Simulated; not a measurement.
# SiO₂: reading a Seebeck plot

SiO₂ (space group P4₂/mnm, No. 136), a = 4.195 Å and c = 2.678 Å. The bands were computed in the unnamed code with PBEsol on 10 × 10 × 16 k-points. The Boltzmann equation is solved for rigid bands with a constant relaxation time τ.

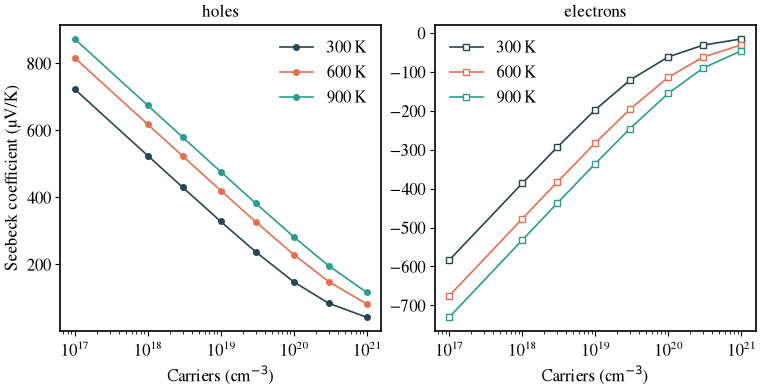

**Which carriers give the larger |S| at 300 K and 10²⁰ cm⁻³?** Holes: 148 µV/K against 62 µV/K.

**What is S of electrons at 10¹⁹ cm⁻³ and 300 K?** About −197 µV/K.

**What does heating to 900 K do to it?** |S| rises to 336 µV/K.

**Why does |S| fall with doping?** More carriers bring the Fermi level closer to the band of the electrons or into it, so that each carries less energy relative to the Fermi level.

A crystal with so wide a gap can hardly be doped like this; the curves show what its bands alone would give. SiO₂ usually takes another structure.

Measured cost of this study's runs, whether or not they are used above (unnamed code, PBEsol, SiO2, 6 atoms, cutoff 600 eV), all on 4 threads of Arm Neoverse V1, shared host:

| run | k-mesh | dense mesh | runs | wall time |
| --- | --- | --- | --- | --- |
| SCF | 4×4×6 | – | 1 | 0.87 s |
| cell relaxation | 6×6×8 | – | 2 | 3.4 to 9.6 s each |
| SCF, dense-mesh levels and bands, from a saved state | 6×6×8 | 10×10×16 | 1 | 5.7 s |
| SCF and states at listed k-points, from a saved state | 6×6×8 | – | 1 | 3.5 s |

Each time is that of one step. Some steps read the files of earlier runs, which need not all be listed here.
